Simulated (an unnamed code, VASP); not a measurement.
# CdS (Greenockite): VASP beside the unnamed code

Aim: how closely do two programs agree when they are given the same cell, functional and k mesh? The cell is taken from a series of runs on this material, whose earlier steps may have relaxed or scaled it; both programs get it as it stands.

Calculated with the unnamed code; plane waves, with VASP 6.6.1 beside it; dielectric response at PBE and single point at PBE.

### 1. The structure

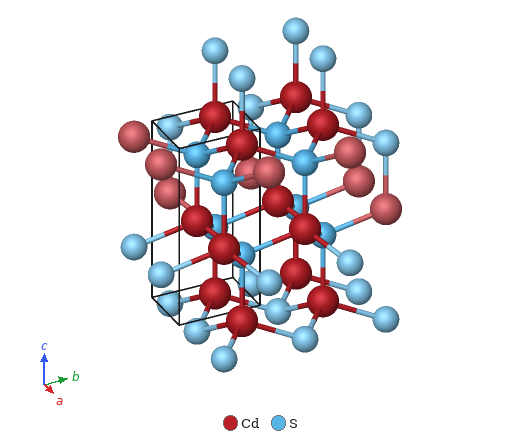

The starting structure, seen slightly off an axis (cadmium red, sulfur blue). 2×2×1 cells are drawn. Some periodic images of atoms are drawn too.

### 2. VASP: dielectric response, PBE

The response to a field tests empty states and converges slowly with the mesh.

Lines of VASP's logs that name or quote its potential files are left out.

INCAR reads:

```
SYSTEM = CdS
PREC = Accurate
ENCUT = 400
EDIFF = 1E-08
NELM = 100
ISMEAR = 0
SIGMA = 0.01
LREAL = .FALSE.
ALGO = Normal
GGA = PE
NBANDS = 24
LORBIT = 11
LWAVE = .FALSE.
LCHARG = .FALSE.
KPAR = 2
ISIF = 2
LEPSILON = .TRUE.
```

POSCAR reads:

```
CdS
1.0
    4.1500000000      0.0000000000      0.0000000000
   -2.0750000000      3.5940054257      0.0000000000
    0.0000000000      0.0000000000      6.7370000000
Cd S
2 2
Direct
    0.6666666667      0.3333333333      0.5000000000
    0.3333333333      0.6666666667      0.0000000000
    0.6666666667      0.3333333333      0.8750000000
    0.3333333333      0.6666666667      0.3750000000
```

KPOINTS reads:

```
Automatic mesh
0
Gamma
12 12 6
0 0 0
```

The projector-augmented-wave data sets are Cd and S (PBE family, release 64).

Run with:

```
$ mpirun -np 2 vasp_std
```

Numbers of over 12 decimals in the logs are rounded to 6 here.

The log of the run:

```text
[banner, memory and clock lines left out]
running    2 mpi-ranks, on    1 nodes
 distrk:  each k-point on    1 cores,    2 groups
 distr:  one band on    1 cores,    1 groups

 POSCAR found type information on POSCAR CdS
 POSCAR found :  2 types and       4 ions
 LDA part: xc-table for (Slater+PW92), standard interpolation
 POSCAR, INCAR and KPOINTS ok, starting setup
 FFT: planning ... GRIDC
 FFT: planning ... GRID_SOFT
 FFT: planning ... GRID
 WAVECAR not read
 entering main loop
       N       E                     dE             d eps       ncg     rms          rms(c)
DAV:   1     0.212702868211E+03    0.21270E+03   -0.15451E+04  3648   0.112E+03
DAV:   2    -0.294690995437E+01   -0.21565E+03   -0.21056E+03  4216   0.309E+02
DAV:   3    -0.132556149478E+02   -0.10309E+02   -0.10279E+02  4520   0.698E+01
DAV:   4    -0.133513258114E+02   -0.95711E-01   -0.95677E-01  4320   0.649E+00
DAV:   5    -0.133530724877E+02   -0.17467E-02   -0.17466E-02  4632   0.841E-01    0.112E+01
DAV:   6    -0.122845998082E+02    0.10685E+01   -0.22196E+00  4808   0.153E+01    0.887E+00
DAV:   7    -0.122667510342E+02    0.17849E-01   -0.80959E-01  4280   0.495E+00    0.398E+00
DAV:   8    -0.122628656383E+02    0.38854E-02   -0.10695E-01  4256   0.333E+00    0.548E-01
DAV:   9    -0.122612633810E+02    0.16023E-02   -0.18856E-02  4624   0.174E+00    0.163E-01
DAV:  10    -0.122614290500E+02   -0.16567E-03   -0.14932E-03  4312   0.406E-01    0.116E-01
DAV:  11    -0.122615280062E+02   -0.98956E-04   -0.21105E-04  4592   0.101E-01    0.104E-01
DAV:  12    -0.122615751454E+02   -0.47139E-04   -0.15556E-04  4016   0.668E-02    0.238E-02
DAV:  13    -0.122615791147E+02   -0.39693E-05   -0.15257E-05  4640   0.289E-02    0.686E-03
DAV:  14    -0.122615797999E+02   -0.68520E-06   -0.31206E-06  3984   0.171E-02    0.894E-03
DAV:  15    -0.122615794936E+02    0.30628E-06   -0.82973E-07  4632   0.446E-03    0.264E-03
DAV:  16    -0.122615794482E+02    0.45390E-07   -0.26497E-08  3440   0.116E-03    0.915E-04
DAV:  17    -0.122615794817E+02   -0.33420E-07   -0.13037E-09  3296   0.255E-04    0.675E-04
DAV:  18    -0.122615795115E+02   -0.29858E-07   -0.13286E-08  2608   0.103E-03    0.870E-05
DAV:  19    -0.122615795110E+02    0.52341E-09   -0.25560E-09  2152   0.394E-04
   1 F= -.12261580E+02 E0= -.12261580E+02  d E =-.847484E-49
 Linear response reoptimize wavefunctions to high precision
DAV:   1    -0.122615795061E+02    0.48944E-08   -0.15432E-10  2224   0.820E-05
DAV:   2    -0.122615795062E+02   -0.65484E-10   -0.22845E-11  2128   0.291E-05
 Linear response G [H, r] |phi>, progress :
  Direction:   1
       N       E                     dE             d eps       ncg     rms
RMM:   1    -0.153630375357E+03   -0.15363E+03    0.13158E+02  6905   0.892E+01
RMM:   2    -0.148254800717E+03    0.53756E+01   -0.15537E+01  6079   0.228E+01
RMM:   3    -0.148420456985E+03   -0.16566E+00   -0.42688E-01  6130   0.343E+00
RMM:   4    -0.148424552518E+03   -0.40955E-02   -0.97088E-03  6381   0.480E-01
RMM:   5    -0.148424641847E+03   -0.89329E-04   -0.33332E-04  6497   0.887E-02
RMM:   6    -0.148424650641E+03   -0.87937E-05   -0.15128E-06  6725   0.165E-02
RMM:   7    -0.148424652087E+03   -0.14467E-05    0.83247E-06  6806   0.357E-03
RMM:   8    -0.148424652325E+03   -0.23749E-06    0.10953E-04  6251   0.102E-03
RMM:   9    -0.148424652371E+03   -0.46267E-07    0.10395E-04  5022   0.534E-04
RMM:  10    -0.148424652379E+03   -0.77837E-08    0.79530E-05  4385   0.440E-04
RMM:  11    -0.148424652376E+03    0.31398E-08    0.81402E-05  3587   0.422E-04
RMM:  12    -0.148424652398E+03   -0.22275E-07    0.91518E-05  3536   0.422E-04
RMM:  13    -0.148424652303E+03    0.94787E-07    0.11190E-04  3489   0.422E-04
 Linear response G [H, r] |phi>, progress :
  Direction:   2
       N       E                     dE             d eps       ncg     rms
RMM:   1    -0.164375820647E+03   -0.16438E+03    0.49400E+00  6774   0.880E+01
RMM:   2    -0.157743953409E+03    0.66319E+01   -0.15075E+01  6056   0.227E+01
RMM:   3    -0.157926693367E+03   -0.18274E+00   -0.38398E-01  6117   0.337E+00
RMM:   4    -0.157932332401E+03   -0.56390E-02   -0.91387E-03  6273   0.471E-01
RMM:   5    -0.157932497851E+03   -0.16545E-03   -0.26703E-04  6471   0.884E-02
RMM:   6    -0.157932513598E+03   -0.15747E-04   -0.34137E-06  6670   0.164E-02
RMM:   7    -0.157932515307E+03   -0.17089E-05   -0.10238E-05  6774   0.347E-03
RMM:   8    -0.157932515377E+03   -0.69738E-07    0.16286E-05  6222   0.979E-04
RMM:   9    -0.157932515535E+03   -0.15804E-06    0.60990E-05  4975   0.508E-04
RMM:  10    -0.157932515525E+03    0.95209E-08    0.59554E-05  4238   0.413E-04
RMM:  11    -0.157932515477E+03    0.48066E-07    0.64558E-05  3585   0.396E-04
RMM:  12    -0.157932515498E+03   -0.20405E-07    0.46130E-05  3504   0.397E-04
RMM:  13    -0.157932515506E+03   -0.85672E-08    0.58872E-05  3456   0.395E-04
 Linear response G [H, r] |phi>, progress :
  Direction:   3
       N       E                     dE             d eps       ncg     rms
RMM:   1    -0.159498936352E+03   -0.15950E+03    0.66564E+01  6762   0.882E+01
RMM:   2    -0.152986333959E+03    0.65126E+01   -0.15254E+01  6026   0.224E+01
RMM:   3    -0.153173355352E+03   -0.18702E+00   -0.40125E-01  6032   0.339E+00
RMM:   4    -0.153178602476E+03   -0.52471E-02   -0.92370E-03  6206   0.479E-01
[...]
RMM:   2    -0.170084836481E+01   -0.10473E+00   -0.41813E-02  6122   0.810E-01
RMM:   3    -0.170213118215E+01   -0.12828E-02   -0.14251E-03  6146   0.103E-01
RMM:   4    -0.170219287887E+01   -0.61697E-04   -0.62094E-05  6326   0.192E-02
RMM:   5    -0.170219499456E+01   -0.21157E-05   -0.57869E-06  6342   0.356E-03
RMM:   6    -0.170219510967E+01   -0.11511E-06   -0.66122E-07  5679   0.769E-04
RMM:   7    -0.170219509697E+01    0.12698E-07   -0.40511E-07  3729   0.181E-04
RMM:   8    -0.170219509282E+01    0.41472E-08   -0.21158E-06  3054   0.704E-05
RMM:   9    -0.170219508880E+01    0.40213E-08    0.47493E-07  2773   0.501E-05
RMM:  10    -0.170219507892E+01    0.98781E-08   -0.18259E-07  2667   0.464E-05
RMM:  11    -0.170219507905E+01   -0.12556E-09   -0.13633E-07  2630   0.462E-05
RMM:  12    -0.170219507883E+01    0.21844E-09    0.36351E-08  2469   0.462E-05
 change of polarisation eV/A/(eV/A) component  2 :    -1.013     3.404    -0.257
 dielectric tensor                  component  2 :    -1.823     7.131    -0.463
 Linear response to external field (no local field effect), progress :
  Direction:   3
       N       E                     dE             d eps       ncg     rms          rms(c)
RMM:   1    -0.143528340550E+01   -0.14353E+01   -0.65898E+00  6537   0.389E+00
RMM:   2    -0.151501104702E+01   -0.79728E-01   -0.36900E-02  6082   0.782E-01
RMM:   3    -0.151578106667E+01   -0.77002E-03   -0.85532E-04  6055   0.967E-02
RMM:   4    -0.151580589093E+01   -0.24824E-04   -0.30433E-05  6219   0.168E-02
RMM:   5    -0.151580675135E+01   -0.86042E-06   -0.11915E-06  6252   0.302E-03
RMM:   6    -0.151580682410E+01   -0.72749E-07   -0.17511E-08  5574   0.608E-04
RMM:   7    -0.151580682676E+01   -0.26560E-08    0.52056E-08  3666   0.140E-04
 change of polarisation eV/A/(eV/A) component  3 :    -0.269    -0.256     3.032
 dielectric tensor                  component  3 :    -0.484    -0.462     6.459
 Linear response to external field, progress :
  Direction:   1
       N       E                     dE             d eps       ncg     rms          rms(c)
RMM:   1    -0.139797020094E+01   -0.13980E+01   -0.62492E+00 21043   0.395E+00
RMM:   2    -0.149128045589E+01   -0.93310E-01   -0.37649E-02 19476   0.793E-01    0.226E+00
RMM:   3    -0.141822022386E+01    0.73060E-01   -0.10989E-01 19102   0.129E+00    0.119E+00
RMM:   4    -0.145548809125E+01   -0.37268E-01   -0.77623E-02 19549   0.117E+00    0.321E-01
RMM:   5    -0.148970166898E+01   -0.34214E-01   -0.44602E-03 18787   0.347E-01    0.554E-02
RMM:   6    -0.149628518360E+01   -0.65835E-02   -0.37147E-04 19557   0.974E-02    0.246E-02
RMM:   7    -0.149752526233E+01   -0.12401E-02   -0.26964E-05 19923   0.278E-02    0.564E-03
RMM:   8    -0.149793482975E+01   -0.40957E-03   -0.72759E-06 19069   0.112E-02    0.294E-03
RMM:   9    -0.149801605885E+01   -0.81229E-04    0.13918E-05 19147   0.371E-03    0.933E-04
RMM:  10    -0.149804024513E+01   -0.24186E-04    0.37002E-06 20211   0.130E-03    0.145E-04
RMM:  11    -0.149803787673E+01    0.23684E-05   -0.21295E-06 20178   0.339E-04    0.603E-05
RMM:  12    -0.149803637999E+01    0.14967E-05   -0.32719E-07 15411   0.144E-04    0.277E-05
RMM:  13    -0.149803550865E+01    0.87134E-06   -0.20767E-07  9111   0.520E-05    0.500E-06
 change of polarisation eV/A/(eV/A) component  1 :     2.779    -0.173     0.000
 dielectric tensor                  component  1 :     6.005    -0.311     0.000
 Linear response to external field, progress :
  Direction:   2
       N       E                     dE             d eps       ncg     rms          rms(c)
RMM:   1    -0.140029348833E+01   -0.14003E+01   -0.62725E+00 21026   0.393E+00
RMM:   2    -0.149133315262E+01   -0.91040E-01   -0.37408E-02 19541   0.785E-01    0.226E+00
RMM:   3    -0.141832058916E+01    0.73013E-01   -0.10990E-01 19199   0.129E+00    0.119E+00
RMM:   4    -0.145562671665E+01   -0.37306E-01   -0.78336E-02 19579   0.117E+00    0.320E-01
RMM:   5    -0.148948984462E+01   -0.33863E-01   -0.43888E-03 18794   0.345E-01    0.547E-02
RMM:   6    -0.149642346681E+01   -0.69336E-02   -0.36517E-04 19678   0.974E-02    0.251E-02
RMM:   7    -0.149752776241E+01   -0.11043E-02   -0.25683E-05 19904   0.272E-02    0.543E-03
RMM:   8    -0.149794458135E+01   -0.41682E-03   -0.85898E-06 19006   0.111E-02    0.267E-03
RMM:   9    -0.149801553872E+01   -0.70957E-04    0.51930E-06 19154   0.344E-03    0.879E-04
RMM:  10    -0.149803884732E+01   -0.23309E-04    0.27364E-07 20252   0.123E-03    0.152E-04
RMM:  11    -0.149803802993E+01    0.81739E-06   -0.21156E-06 19878   0.326E-04    0.597E-05
RMM:  12    -0.149803653068E+01    0.14993E-05   -0.57505E-07 15365   0.138E-04    0.283E-05
RMM:  13    -0.149803544870E+01    0.10820E-05   -0.19536E-07 10352   0.608E-05    0.434E-06
 change of polarisation eV/A/(eV/A) component  2 :    -0.375     2.779    -0.000
 dielectric tensor                  component  2 :    -0.676     6.005    -0.000
 Linear response to external field, progress :
  Direction:   3
       N       E                     dE             d eps       ncg     rms          rms(c)
RMM:   1    -0.143528340550E+01   -0.14353E+01   -0.65898E+00  6537   0.389E+00
RMM:   2    -0.151501101500E+01   -0.79728E-01   -0.36900E-02  6082   0.782E-01    0.225E+00
RMM:   3    -0.144798085916E+01    0.67030E-01   -0.10330E-01  5936   0.123E+00    0.119E+00
RMM:   4    -0.148691172011E+01   -0.38931E-01   -0.72686E-02  6047   0.111E+00    0.319E-01
RMM:   5    -0.152045837441E+01   -0.33547E-01   -0.38481E-03  5870   0.324E-01    0.537E-02
RMM:   6    -0.152661971156E+01   -0.61613E-02   -0.45478E-04  5779   0.928E-02    0.256E-02
RMM:   7    -0.152806409069E+01   -0.14444E-02   -0.33316E-05  6118   0.290E-02    0.583E-03
RMM:   8    -0.152850612159E+01   -0.44203E-03    0.24706E-06  5788   0.107E-02    0.303E-03
RMM:   9    -0.152859186144E+01   -0.85740E-04   -0.86652E-07  6050   0.386E-03    0.949E-04
RMM:  10    -0.152860985430E+01   -0.17993E-04   -0.36790E-06  6130   0.126E-03    0.320E-04
RMM:  11    -0.152860881402E+01    0.10403E-05    0.14511E-08  6169   0.519E-04    0.761E-05
RMM:  12    -0.152860686664E+01    0.19474E-05   -0.72892E-07  5421   0.210E-04    0.297E-05
RMM:  13    -0.152860644194E+01    0.42470E-06   -0.37245E-07  3399   0.671E-05    0.677E-06
 change of polarisation eV/A/(eV/A) component  3 :    -0.272    -0.259     2.841
 dielectric tensor                  component  3 :    -0.490    -0.467     6.116
 Born effective charges drift removed
```

Hardware: 2 MPI ranks of AMD EPYC 7R43 (Zen 3), shared host.

OUTCAR, selected parts (step 2):

```text
ion  position               nearest neighbor table
   1  0.667  0.333  0.500-   3 2.53   4 2.54   4 2.54   4 2.54
   2  0.333  0.667  0.000-   4 2.53   3 2.54   3 2.54   3 2.54
   3  0.667  0.333  0.875-   1 2.53   2 2.54   2 2.54   2 2.54
   4  0.333  0.667  0.375-   2 2.53   1 2.54   1 2.54   1 2.54

  LATTYP: Found a hexagonal cell.
 ALAT       =     4.1500000000
 C/A-ratio  =     1.6233734940

 Subroutine GETGRP returns: Found 12 space group operations
 (whereof  6 operations were pure point group operations)

The static configuration has the point symmetry C_3v.
 The point group associated with its full space group is C_6v.

 Found     76 irreducible k-points:

   k-points           NKPTS =     76   k-points in BZ     NKDIM =     76   number of bands    NBANDS=     24

   dimension x,y,z NGX =    28 NGY =   28 NGZ =   48
   dimension x,y,z NGXF=    56 NGYF=   56 NGZF=   96

   ENCUT  =  400.0 eV  29.40 Ry    5.42 a.u.   6.77  6.77 10.99*2*pi/ulx,y,z

   NELECT =      36.0000    total number of electrons

 k-points in reciprocal lattice and weights: Automatic mesh
   0.00000000  0.00000000  0.00000000       0.001
   0.08333333 -0.00000000  0.00000000       0.007
   0.16666667  0.00000000  0.00000000       0.007
   0.25000000 -0.00000000  0.00000000       0.007
   0.33333333 -0.00000000  0.00000000       0.007
   0.41666667 -0.00000000  0.00000000       0.007
   0.50000000 -0.00000000  0.00000000       0.003
   0.08333333  0.08333333  0.00000000       0.007
   0.16666667  0.08333333  0.00000000       0.014
[...]
0.33333333  0.25000000  0.50000000       0.014
   0.33333333  0.33333333  0.50000000       0.002

 average (electrostatic) potential at core
       1 -39.3611       2 -39.3611       3 -89.2419       4 -89.2419

  Total        1.1218540      1.1218540      1.5421143      0.0000000      0.0000000      0.0000000
  in kB       17.8876603     17.8876603     24.5885987      0.0000000      0.0000000      0.0000000
  external PRESSURE =      20.1213064 kB  Pullay stress =       0.0000000 kB

  energy-cutoff  :      400.00
  volume of cell :      100.48
      direct lattice vectors                 reciprocal lattice vectors
     4.150000000  0.000000000  0.000000000     0.240963855  0.139120547  0.000000000
    -2.075000000  3.594005426  0.000000000     0.000000000  0.278241094  0.000000000
     0.000000000  0.000000000  6.737000000     0.000000000  0.000000000  0.148434021

 POSITION                                       TOTAL-FORCE (eV/Angst)
 -----------------------------------------------------------------------------------
      2.07500      1.19800      3.36850         0.000000     -0.000000     -0.069814
     -0.00000      2.39600      0.00000        -0.000000      0.000000     -0.069814
      2.07500      1.19800      5.89487        -0.000000     -0.000000      0.069814
     -0.00000      2.39600      2.52637         0.000000     -0.000000      0.069814
 -----------------------------------------------------------------------------------
    total drift:                               -0.000000      0.000000     -0.000841

 MACROSCOPIC STATIC DIELECTRIC TENSOR (including local field effects in DFT)
 ------------------------------------------------------
           6.004603     0.000000     0.000000
           0.000000     6.004603     0.000000
           0.000000     0.000000     6.116429
 ------------------------------------------------------

 PIEZOELECTRIC TENSOR (including local field effects)  for field in x, y, z        (C/m^2)
          XX          YY          ZZ          XY          YZ          ZX
  --------------------------------------------------------------------------------
  x    -0.00000    -0.00000     0.00000     0.00000     0.00000     0.34100
  y    -0.00000     0.00000     0.00000     0.00000     0.34100     0.00000
  z     0.33584     0.33584    -0.66883     0.00000    -0.00000     0.00000

 BORN EFFECTIVE CHARGES (including local field effects) (in |e|, cummulative output)
 ---------------------------------------------------------------------------------
 ion    1
    1     2.13982     0.00000     0.00000
    2    -0.00000     2.13982     0.00000
    3     0.00000     0.00000     2.22837
 ion    2
    1     2.13982     0.00000     0.00000
    2     0.00000     2.13982     0.00000
    3     0.00000     0.00000     2.22837
 ion    3
    1    -2.13982     0.00000     0.00000
    2    -0.00000    -2.13982     0.00000
    3     0.00000     0.00000    -2.22837
 ion    4
    1    -2.13982     0.00000     0.00000
    2    -0.00000    -2.13982     0.00000
    3     0.00000    -0.00000    -2.22837
```

(Continued in part 2 of 2.)

[Lines on the potential files, build, host, timing and source positions are cut from VASP's logs without a mark.]

[Logs are printed without paths, hosts, clocks, repeated set-up lines and the standing remarks that a program may print on its own settings, such as how far it seeks lower states.]

[Hosts, paths, dates, database ids (printed as entryN), source tags and the programs' standing remarks are cut or masked in the printed files.]
